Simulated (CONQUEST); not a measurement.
System: ZrPRu, space group Pnma (No. 62).

Starting cell:
```
Ru Zr P
1.0
     3.88284    0.00000    0.00000
     0.00000    6.45151    0.00000
     0.00000    0.00000    7.31374
Ru Zr P
4 4 4
Direct
  0.75000 0.65089 0.06099
  0.75000 0.15089 0.43901
  0.25000 0.84911 0.56099
  0.25000 0.34911 0.93901
  0.25000 0.47895 0.31829
  0.75000 0.02105 0.81829
  0.25000 0.97895 0.18171
  0.75000 0.52105 0.68171
  0.75000 0.77598 0.37939
  0.75000 0.27598 0.12061
  0.25000 0.22402 0.62061
  0.25000 0.72402 0.87939
```

Calculation (CONQUEST 1.3): DFT in numerical atomic orbitals with pseudopotentials, no spin polarisation; energies at scaled volumes of the given cell, shape and fractions fixed, counted from the fit's minimum, third-order Birch-Murnaghan fit. Level: LDA.

k mesh 5×3×3; occupations Fermi–Dirac; smearing width 0.05 eV; potentials PseudoDojo NC LDA; program settings basis DZP, grid points 40,64,72.

Describe the result: the energy against volume. The volume takes the values 14.35, 14.66, 14.96, 15.27, 15.57, 15.88, 16.18 Å³/atom.

A third-order Birch–Murnaghan fit gives V0 = 14.93 Å³/atom, B0 = 240 GPa and B′ = 4.6. The energy is 18.09 meV/atom at volume 14.35 Å³/atom and 67.85 meV/atom at 16.18 Å³/atom; the lowest computed point is at volume 14.96 Å³/atom (0.04 meV/atom), in a single well.

```json
{"volume (Å³/atom)": "14.35", "energy (meV/atom)": "18.09"}
{"volume (Å³/atom)": "14.66", "energy (meV/atom)": "3.89"}
{"volume (Å³/atom)": "14.96", "energy (meV/atom)": "0.04"}
{"volume (Å³/atom)": "15.27", "energy (meV/atom)": "5.49"}
{"volume (Å³/atom)": "15.57", "energy (meV/atom)": "19.18"}
{"volume (Å³/atom)": "15.88", "energy (meV/atom)": "40.24"}
{"volume (Å³/atom)": "16.18", "energy (meV/atom)": "67.85"}
```

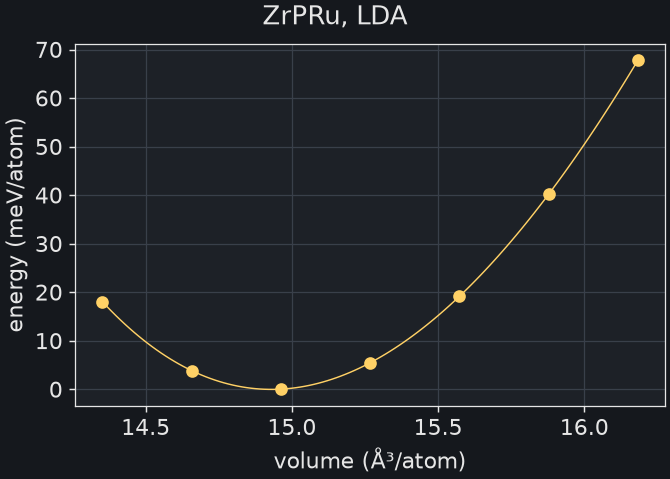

Keep in mind: shape and atomic fractions are frozen while scaling, which makes layered, chain and framework solids too stiff.

The LDA equation of state behind this took 23 min (wall time) on one thread of Intel Xeon Platinum 8488C (Sapphire Rapids). The host was shared with other jobs.
